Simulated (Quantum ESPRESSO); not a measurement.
**Workfunction calculation of AlAg (part 1 of 4)**

System: AlAg (slab, 6 atoms in the cell).
Method: Kohn-Sham DFT of a periodic cell, PBE with rVV10, GBRV 1.5 PBE, no spin polarisation (Quantum ESPRESSO 7.5).

The structure derives from a Materials Project entry.

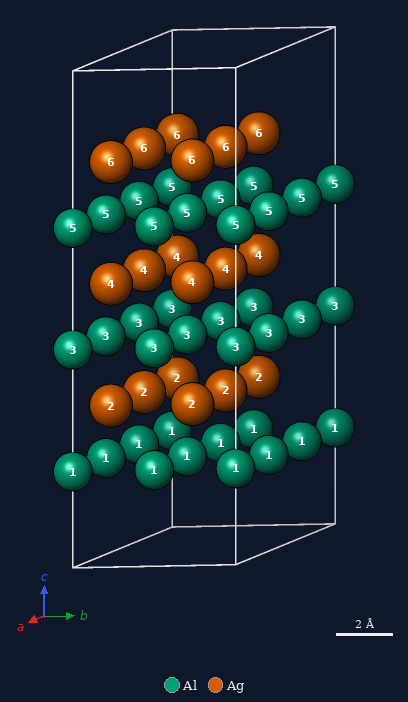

Figure 1. The input geometry (spheres-only view of the 3 × 2 repeat of the cell, with the vacuum cut short, seen slightly off an axis; atoms are numbered from 1 in the order of the input). An atom can appear more than once, as a periodic image.

## Input file
```
&CONTROL
  calculation = 'scf'
  prefix = 'pwscf'
  outdir = './tmp'
  pseudo_dir = './pseudo'
  tprnfor = .true.
  disk_io = 'low'
  tefield = .true.
  dipfield = .true.
/
&SYSTEM
  ibrav = 0
  celldm(1) = 8
  nat = 6
  ntyp = 2
  ecutwfc = 50
  ecutrho = 250
  nbnd = 44
  input_dft = 'sla+pw+pbx+pbc+vv10'
  occupations = 'smearing'
  smearing = 'fd'
  degauss = 0.00734986
  edir = 3
  emaxpos = 0.9808
  eopreg = 0.0384
  eamp = 0
/
&ELECTRONS
  conv_thr = 6d-09
  electron_maxstep = 150
  mixing_beta = 0.3
  mixing_mode = 'local-TF'
  tqr = .true.
/
ATOMIC_SPECIES
Al    26.9815 al_pbe_v1.uspp.F.UPF
Ag   107.8682 ag_pbe_v1.4.uspp.F.UPF
CELL_PARAMETERS alat
  0.6912586398588   0.0000000000000   0.0000000000000
 -0.3456293199236   0.5986475426998   0.0000000000000
  0.0000000000000   0.0000000000000   6.1579114089483
ATOMIC_POSITIONS crystal
Al     0.0000000000    0.0000000000    0.2876979099
Ag     0.6666666700    0.3333333400    0.3726187460
Al     0.0000000000    0.0000000000    0.4575395820
Ag     0.6666666700    0.3333333400    0.5424604180
Al     0.0000000000    0.0000000000    0.6273812540
Ag     0.6666666700    0.3333333400    0.7123020901
K_POINTS automatic
10 10 1 0 0 0
```

## File pp_density.in
```
&INPUTPP
  prefix = 'pwscf'
  outdir = './tmp'
  filplot = 'density.dat'
  plot_num = 0
/
&PLOT
  nfile = 1
  filepp(1) = 'density.dat'
  iflag = 3
  output_format = 6
  fileout = 'density.cube'
/
```

## File pp_potential.in
```
&INPUTPP
  prefix = 'pwscf'
  outdir = './tmp'
  filplot = 'potential.dat'
  plot_num = 11
/
&PLOT
  nfile = 1
  filepp(1) = 'potential.dat'
  iflag = 3
  output_format = 6
  fileout = 'potential.cube'
/
```

Hardware: 2 threads of Arm Neoverse V2, 24 GiB of memory available, shared host.

Launched with:
```bash
OMP_NUM_THREADS=1 mpirun -n 2 pw.x -nk 2 -in pw.in > pw.out
OMP_NUM_THREADS=1 mpirun -n 1 pp.x -in pp_density.in > pp_density.out
OMP_NUM_THREADS=1 mpirun -n 1 pp.x -in pp_potential.in > pp_potential.out
```

## Output
```
This program is part of the open-source Quantum ESPRESSO suite
     for quantum simulation of materials; please cite
         "P. Giannozzi et al., J. Phys.:Condens. Matter 21 395502 (2009);
         "P. Giannozzi et al., J. Phys.:Condens. Matter 29 465901 (2017);
         "P. Giannozzi et al., J. Chem. Phys. 152 154105 (2020);
          URL
     in publications or presentations arising from this work. More details at

     Presently no symmetry can be used with electric field

     IMPORTANT: XC functional enforced from input :
     Exchange-correlation= SLA+PW+PBX+PBC+VV10
                           (   1   4   3   4  26   0   0)
     Any further DFT definition will be discarded
     Please, verify this is what you really want

     K-points division:     npool     =       2
     Subspace diagonalization in iterative solution of the eigenvalue problem:
     a serial algorithm will be used

     G-vector sticks info
     --------------------
     sticks:   dense  smooth     PW     G-vecs:    dense   smooth      PW
     Sum         517     421    151                86779    62501   12195

     Using Slab Decomposition

     bravais-lattice index     =            0
     lattice parameter (alat)  =       8.0000  a.u.
     unit-cell volume          =    1304.7136 (a.u.)^3
     number of atoms/cell      =            6
     number of atomic types    =            2
     number of electrons       =        66.00
     number of Kohn-Sham states=           44
     kinetic-energy cutoff     =      50.0000  Ry
     charge density cutoff     =     250.0000  Ry
     scf convergence threshold =      6.0E-09
     mixing beta               =       0.3000
     number of iterations used =            8  local-TF  mixing
     Exchange-correlation= SLA+PW+PBX+PBC+VV10
                           (   1   4   3   4  26   0   0)

     celldm(1)=   8.000000  celldm(2)=   0.000000  celldm(3)=   0.000000
     celldm(4)=   0.000000  celldm(5)=   0.000000  celldm(6)=   0.000000

     crystal axes: (cart. coord. in units of alat)
               a(1) = (   0.691259   0.000000   0.000000 )
               a(2) = (  -0.345629   0.598648   0.000000 )
               a(3) = (   0.000000   0.000000   6.157911 )

     reciprocal axes: (cart. coord. in units 2 pi/alat)
               b(1) = (  1.446637  0.835216 -0.000000 )
               b(2) = (  0.000000  1.670432  0.000000 )
               b(3) = (  0.000000 -0.000000  0.162393 )

     PseudoPot. # 1 for Al read from file:
     al_pbe_v1.uspp.F.UPF
     Pseudo is Ultrasoft + core correction, Zval =  3.0
     Generated by new atomic code, or converted to UPF format
     Using radial grid of  893 points,  3 beta functions with:
                l(1) =   0
                l(2) =   1
                l(3) =   2
     Q(r) pseudized with  8 coefficients,  rinner =    0.900   0.900   0.900
                                                       0.900   0.900

     PseudoPot. # 2 for Ag read from file:
     ag_pbe_v1.4.uspp.F.UPF
     Pseudo is Ultrasoft + core correction, Zval = 19.0
     Generated by new atomic code, or converted to UPF format
     Using radial grid of  887 points,  6 beta functions with:
                l(1) =   0
                l(2) =   0
                l(3) =   1
                l(4) =   1
                l(5) =   2
                l(6) =   2
     Q(r) pseudized with  6 coefficients,  rinner =    1.300   1.300   1.300
                                                       1.300   1.300

     atomic species   valence    mass     pseudopotential
     Al                3.00    26.98150     Al( 1.00)
     Ag               19.00   107.86820     Ag( 1.00)

     No symmetry found

   Cartesian axes

     site n.     atom                  positions (alat units)
         1        Al     tau(   1) = (   0.0000000   0.0000000   1.7716182  )
         2        Ag     tau(   2) = (   0.3456293   0.1995492   2.2945532  )
         3        Al     tau(   3) = (   0.0000000   0.0000000   2.8174882  )
         4        Ag     tau(   4) = (   0.3456293   0.1995492   3.3404232  )
         5        Al     tau(   5) = (   0.0000000   0.0000000   3.8633582  )
         6        Ag     tau(   6) = (   0.3456293   0.1995492   4.3862932  )

     number of k points=    52  Fermi-Dirac smearing, width (Ry)=  0.0073
                       cart. coord. in units 2pi/alat
        k(    1) = (   0.0000000   0.0000000   0.0000000), wk =   0.0200000
        k(    2) = (   0.0000000   0.1670432   0.0000000), wk =   0.0400000
        k(    3) = (   0.0000000   0.3340864   0.0000000), wk =   0.0400000
        k(    4) = (   0.0000000   0.5011296   0.0000000), wk =   0.0400000
        k(    5) = (   0.0000000   0.6681728   0.0000000), wk =   0.0400000
        k(    6) = (   0.0000000  -0.8352160   0.0000000), wk =   0.0200000
        k(    7) = (   0.1446637   0.0835216   0.0000000), wk =   0.0400000
        k(    8) = (   0.1446637   0.2505648   0.0000000), wk =   0.0400000
        k(    9) = (   0.1446637   0.4176080   0.0000000), wk =   0.0400000
        k(   10) = (   0.1446637   0.5846512   0.0000000), wk =   0.0400000
        k(   11) = (   0.1446637   0.7516944   0.0000000), wk =   0.0400000
        k(   12) = (   0.1446637  -0.7516944   0.0000000), wk =   0.0400000
        k(   13) = (   0.1446637  -0.5846512   0.0000000), wk =   0.0400000
        k(   14) = (   0.1446637  -0.4176080   0.0000000), wk =   0.0400000
        k(   15) = (   0.1446637  -0.2505648   0.0000000), wk =   0.0400000
        k(   16) = (   0.1446637  -0.0835216   0.0000000), wk =   0.0400000
        k(   17) = (   0.2893273   0.1670432   0.0000000), wk =   0.0400000
        k(   18) = (   0.2893273   0.3340864   0.0000000), wk =   0.0400000
        k(   19) = (   0.2893273   0.5011296   0.0000000), wk =   0.0400000
        k(   20) = (   0.2893273   0.6681728   0.0000000), wk =   0.0400000
        k(   21) = (   0.2893273   0.8352160   0.0000000), wk =   0.0400000
        k(   22) = (   0.2893273  -0.6681728   0.0000000), wk =   0.0400000
        k(   23) = (   0.2893273  -0.5011296   0.0000000), wk =   0.0400000
        k(   24) = (   0.2893273  -0.3340864   0.0000000), wk =   0.0400000
        k(   25) = (   0.2893273  -0.1670432   0.0000000), wk =   0.0400000
        k(   26) = (   0.2893273  -0.0000000   0.0000000), wk =   0.0400000
        k(   27) = (   0.4339910   0.2505648   0.0000000), wk =   0.0400000
        k(   28) = (   0.4339910   0.4176080   0.0000000), wk =   0.0400000
        k(   29) = (   0.4339910   0.5846512   0.0000000), wk =   0.0400000
        k(   30) = (   0.4339910   0.7516944   0.0000000), wk =   0.0400000
        k(   31) = (   0.4339910   0.9187376   0.0000000), wk =   0.0400000
        k(   32) = (   0.4339910  -0.5846512   0.0000000), wk =   0.0400000
        k(   33) = (   0.4339910  -0.4176080   0.0000000), wk =   0.0400000
        k(   34) = (   0.4339910  -0.2505648   0.0000000), wk =   0.0400000
        k(   35) = (   0.4339910  -0.0835216   0.0000000), wk =   0.0400000
        k(   36) = (   0.4339910   0.0835216   0.0000000), wk =   0.0400000
        k(   37) = (   0.5786546   0.3340864   0.0000000), wk =   0.0400000
        k(   38) = (   0.5786546   0.5011296   0.0000000), wk =   0.0400000
        k(   39) = (   0.5786546   0.6681728   0.0000000), wk =   0.0400000
        k(   40) = (   0.5786546   0.8352160   0.0000000), wk =   0.0400000
        k(   41) = (   0.5786546   1.0022592   0.0000000), wk =   0.0400000
        k(   42) = (   0.5786546  -0.5011296   0.0000000), wk =   0.0400000
        k(   43) = (   0.5786546  -0.3340864   0.0000000), wk =   0.0400000
        k(   44) = (   0.5786546  -0.1670432   0.0000000), wk =   0.0400000
        k(   45) = (   0.5786546  -0.0000000   0.0000000), wk =   0.0400000
        k(   46) = (   0.5786546   0.1670432   0.0000000), wk =   0.0400000
        k(   47) = (  -0.7233183  -0.4176080   0.0000000), wk =   0.0200000
        k(   48) = (  -0.7233183  -0.2505648   0.0000000), wk =   0.0400000
        k(   49) = (  -0.7233183  -0.0835216   0.0000000), wk =   0.0400000
        k(   50) = (  -0.7233183   0.0835216   0.0000000), wk =   0.0400000
        k(   51) = (  -0.7233183   0.2505648   0.0000000), wk =   0.0400000
        k(   52) = (  -0.7233183  -1.2528240   0.0000000), wk =   0.0200000

     Dense  grid:    86779 G-vectors     FFT dimensions: (  27,  27, 250)

     Smooth grid:    62501 G-vectors     FFT dimensions: (  25,  25, 225)
     Real space treatment of Q(r)

     Initializing real-space augmentation for DENSE grid
     Message from routine real_space_q:
     integrated real space q too different from target q
     Largest difference:   0.001127 for atom type # 1

     Initial potential from superposition of free atoms

     starting charge      64.4925, renormalised to      66.0000

     negative rho (up, down):  3.080E-04 0.000E+00

Carrying out rVV10 run using the following parameters:
Nqs =      20    Nr_points =    1024   r_max =   100.000
b_value =  6.30000    beta =  0.00901
     q_mesh =  0.00010000  0.00030000  0.00058939  0.00100810
               0.00161396  0.00249058  0.00375900  0.00559430
               0.00824984  0.01209221  0.01765183  0.02569619
               0.03733578  0.05417739  0.07854596  0.11380545
               0.16482331  0.23864234  0.34545298  0.50000000

Gradients computed in Reciprocal space

     Adding external electric field

     Computed dipole along edir(3) :
        Dipole                0.8485 Ry au,          2.1565 Debye
        Dipole field          0.0082 Ry au,

        Potential amp.       -0.7742 Ry
        Total length         47.3716 bohr

     Starting wfcs are   51 randomized atomic wfcs

     Self-consistent Calculation

     iteration #  1     ecut=    50.00 Ry     beta= 0.30
     Davidson diagonalization with overlap
     ethr =  1.00E-02,  avg # of iterations =  7.2

     negative rho (up, down):  4.089E-02 0.000E+00

     Adding external electric field

     Computed dipole along edir(3) :
        Dipole               -1.3132 Ry au,         -3.3379 Debye
        Dipole field         -0.0126 Ry au,

        Potential amp.        1.1984 Ry
        Total length         47.3716 bohr

     total energy              =    -901.60599632 Ry
     estimated scf accuracy    <     221.49661415 Ry

     iteration #  2     ecut=    50.00 Ry     beta= 0.30
     Davidson diagonalization with overlap
     ethr =  1.00E-02,  avg # of iterations =  4.5

     negative rho (up, down):  2.879E-02 0.000E+00

     Adding external electric field

     Computed dipole along edir(3) :
        Dipole                0.4148 Ry au,          1.0544 Debye
        Dipole field          0.0040 Ry au,

        Potential amp.       -0.3785 Ry
        Total length         47.3716 bohr

     total energy              =    -902.77151406 Ry
     estimated scf accuracy    <     275.44956591 Ry

     iteration #  3     ecut=    50.00 Ry     beta= 0.30
     Davidson diagonalization with overlap
     ethr =  1.00E-02,  avg # of iterations =  2.9

     negative rho (up, down):  2.577E-02 0.000E+00

     Adding external electric field

     Computed dipole along edir(3) :
        Dipole                0.5136 Ry au,          1.3054 Debye
        Dipole field          0.0049 Ry au,

        Potential amp.       -0.4686 Ry
        Total length         47.3716 bohr

     total energy              =    -906.79957922 Ry
     estimated scf accuracy    <      12.03311266 Ry

     iteration #  4     ecut=    50.00 Ry     beta= 0.30
     Davidson diagonalization with overlap
     ethr =  1.00E-02,  avg # of iterations =  1.0

     negative rho (up, down):  2.191E-02 0.000E+00

     Adding external electric field

     Computed dipole along edir(3) :
        Dipole                0.6624 Ry au,          1.6837 Debye
        Dipole field          0.0064 Ry au,

        Potential amp.       -0.6045 Ry
        Total length         47.3716 bohr

     total energy              =    -906.74453114 Ry
     estimated scf accuracy    <      11.75898916 Ry

     iteration #  5     ecut=    50.00 Ry     beta= 0.30
     Davidson diagonalization with overlap
     ethr =  1.00E-02,  avg # of iterations =  1.0

     negative rho (up, down):  1.842E-02 0.000E+00

     Adding external electric field

     Computed dipole along edir(3) :
        Dipole                0.6921 Ry au,          1.7592 Debye
        Dipole field          0.0067 Ry au,

        Potential amp.       -0.6316 Ry
        Total length         47.3716 bohr

     total energy              =    -906.73516220 Ry
     estimated scf accuracy    <      10.09075553 Ry

     iteration #  6     ecut=    50.00 Ry     beta= 0.30
     Davidson diagonalization with overlap
     ethr =  1.00E-02,  avg # of iterations =  1.0

     negative rho (up, down):  1.244E-02 0.000E+00

     Adding external electric field

     Computed dipole along edir(3) :
        Dipole                0.5479 Ry au,          1.3926 Debye
        Dipole field          0.0053 Ry au,

        Potential amp.       -0.5000 Ry
        Total length         47.3716 bohr

     total energy              =    -906.63248746 Ry
     estimated scf accuracy    <       6.46971678 Ry

     iteration #  7     ecut=    50.00 Ry     beta= 0.30
     Davidson diagonalization with overlap
     ethr =  9.80E-03,  avg # of iterations =  1.0

     negative rho (up, down):  6.165E-03 0.000E+00

     Adding external electric field

     Computed dipole along edir(3) :
        Dipole                0.3748 Ry au,          0.9527 Debye
        Dipole field          0.0036 Ry au,

        Potential amp.       -0.3420 Ry
        Total length         47.3716 bohr

     total energy              =    -906.62335025 Ry
     estimated scf accuracy    <       1.61681881 Ry

     iteration #  8     ecut=    50.00 Ry     beta= 0.30
     Davidson diagonalization with overlap
     ethr =  2.45E-03,  avg # of iterations =  1.3

     negative rho (up, down):  3.190E-03 0.000E+00

     Adding external electric field

     Computed dipole along edir(3) :
        Dipole                0.3012 Ry au,          0.7656 Debye
        Dipole field          0.0029 Ry au,

        Potential amp.       -0.2749 Ry
        Total length         47.3716 bohr

     total energy              =    -906.62090038 Ry
     estimated scf accuracy    <       0.54711032 Ry

     iteration #  9     ecut=    50.00 Ry     beta= 0.30
     Davidson diagonalization with overlap
     ethr =  8.29E-04,  avg # of iterations =  2.9

     negative rho (up, down):  1.196E-03 0.000E+00

     Adding external electric field

     Computed dipole along edir(3) :
        Dipole                0.2355 Ry au,          0.5985 Debye
        Dipole field          0.0023 Ry au,

        Potential amp.       -0.2149 Ry
        Total length         47.3716 bohr

     total energy              =    -906.61771684 Ry
     estimated scf accuracy    <       0.27169996 Ry

     iteration # 10     ecut=    50.00 Ry     beta= 0.30
     Davidson diagonalization with overlap
     ethr =  4.12E-04,  avg # of iterations =  2.3

     negative rho (up, down):  2.025E-04 0.000E+00

     Adding external electric field

     Computed dipole along edir(3) :
        Dipole                0.1545 Ry au,          0.3927 Debye
        Dipole field          0.0015 Ry au,

        Potential amp.       -0.1410 Ry
        Total length         47.3716 bohr

     total energy              =    -906.61260823 Ry
     estimated scf accuracy    <       0.24538718 Ry

     iteration # 11     ecut=    50.00 Ry     beta= 0.30
     Davidson diagonalization with overlap
     ethr =  3.72E-04,  avg # of iterations =  1.8

     negative rho (up, down):  2.348E-04 0.000E+00

     Adding external electric field

     Computed dipole along edir(3) :
        Dipole               -0.0402 Ry au,         -0.1023 Debye
        Dipole field         -0.0004 Ry au,

        Potential amp.        0.0367 Ry
        Total length         47.3716 bohr

     total energy              =    -906.60579642 Ry
     estimated scf accuracy    <       0.17887586 Ry

     iteration # 12     ecut=    50.00 Ry     beta= 0.30
     Davidson diagonalization with overlap
     ethr =  2.71E-04,  avg # of iterations =  3.0

     negative rho (up, down):  4.859E-04 0.000E+00

     Adding external electric field

     Computed dipole along edir(3) :
        Dipole               -0.0403 Ry au,         -0.1025 Debye
        Dipole field         -0.0004 Ry au,

        Potential amp.        0.0368 Ry
        Total length         47.3716 bohr

     total energy              =    -906.60714267 Ry
     estimated scf accuracy    <       0.05671678 Ry

     iteration # 13     ecut=    50.00 Ry     beta= 0.30
     Davidson diagonalization with overlap
     ethr =  8.59E-05,  avg # of iterations =  2.3

     negative rho (up, down):  1.163E-03 0.000E+00

     Adding external electric field

     Computed dipole along edir(3) :
        Dipole               -0.0381 Ry au,         -0.0969 Debye
        Dipole field         -0.0004 Ry au,

        Potential amp.        0.0348 Ry
        Total length         47.3716 bohr

     total energy              =    -906.60672133 Ry
     estimated scf accuracy    <       0.01532505 Ry
```

Timing: the Quantum ESPRESSO run behind this needed 4.4 min (wall time) on 2 MPI ranks of Arm Neoverse V2. The machine was shared with other jobs.
